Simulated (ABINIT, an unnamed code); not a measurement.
Two runs on RbIO3 (R3m).

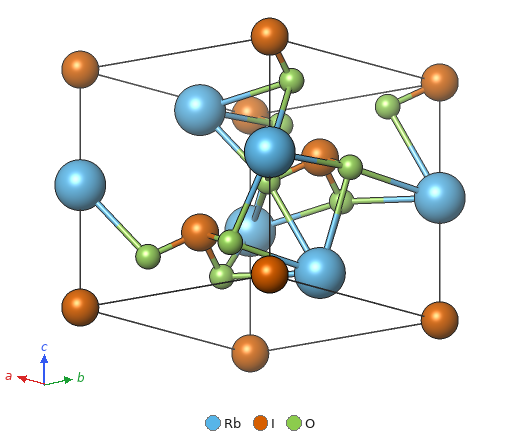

The structure (rubidium blue, iodine orange, oxygen green). Bonds to atoms that aren't drawn are left out. Some periodic images of atoms are drawn too.

It takes space group R3m (No. 160, trigonal). The conventional cell has a = 6.375 Å, b = 6.375 Å, c = 7.866 Å, α = 90.00°, β = 90.00°, γ = 120.00°. Rb has 12 O at 3.09 to 3.36 Å nearest. Nearest to I lie 3 O at 1.82 Å. Nearest to O lie 2 I at 1.82 to 2.73 Å and 4 Rb at 3.09 to 3.36 Å. Farther neighbours and most contacts between anions are not listed.

```
Rb I O
1.0
     3.18773    1.84044    2.62211
    -3.18773    1.84044    2.62211
     0.00000   -3.68087    2.62211
Rb I O
1 1 3
Cartesian
  0.0000 0.0000 4.0562
  0.0000 0.0000 0.0083
  -1.8024 1.0406 1.7699
  0.0000 -2.0812 1.7699
  1.8024 1.0406 1.7699
```

The cell and positions are those that the Materials Project relaxed with its own functionals (PBE, PBE+U or r2SCAN), kept fixed. Spin-orbit coupling is left out unless a run names it.

The first (ABINIT, G0W0 on LDA, norm-conserving files, 2×2×2 mesh, 78 bands, screening to 114.3 eV, Godby-Needs plasmon pole) moved the gap on the mesh from 2.72 eV to 4.59 eV.

Q: What gap does the second give (ABINIT, one-shot COHSEX on LDA, norm-conserving files, 2×2×2 mesh, 78 bands, screening to 114.3 eV, static)?

5.41 eV, that is +0.82 eV from the first. The static limit lacks the factor Z and usually overshoots.

In the one-shot COHSEX run levels were corrected at 2 k points alone, so a gap called «on the mesh» is the least over those, and an edge elsewhere would be missed.

The 2×2×2 mesh is coarse for this cell, which bears on the long-range parts of exchange and screening.

Wall times in the study that this comes from, which may hold more runs than are used here (ABINIT, LDA, RbIO3, 5 atoms, cutoff 36 Ha), all on 4 MPI ranks of AMD EPYC 7571, shared host:

| run | k-mesh | bands | screening cutoff | frequencies | wall time |
| --- | --- | --- | --- | --- | --- |
| SCF | 4×4×4 | – | – | – | 62 s |
| states at fixed density | 2×2×2 | 182 | – | – | 5.1 min |
| screening | 2×2×2 | 78 | 4.2 Ha | plasmon pole | 35 s |
| G0W0 self-energy | 2×2×2 | 78 | 4.2 Ha | plasmon pole | 17 s |
| one-shot COHSEX self-energy | 2×2×2 | 78 | 4.2 Ha | – | 11 s |

Each time is that of one step. Some steps read the files of earlier runs, which need not all be listed here.

[Paths, hosts, dates, memory and timing lines, banners, echoed tables and standing remarks are left out of the program output.]

[Logs are printed without paths, hosts, clocks, repeated set-up lines and the standing remarks that a program may print on its own settings, such as how far it seeks lower states.]

[Runs of the session that timed out or met a known fault of the program may be left out.]

[Hosts, paths, dates, database ids (printed as entryN), source tags and the programs' standing remarks are cut or masked in the printed files.]

[G0W0 gaps are taken among the corrected bands and points alone; a level outside them can change the order at an edge.]

[Where the unnamed code stands beside ABINIT at settings called matched, ABINIT's density can come from a denser mesh and the files from another edition; pairs whose starting gaps differed by over 0.03 eV were left out, so agreement reads better than it is.]
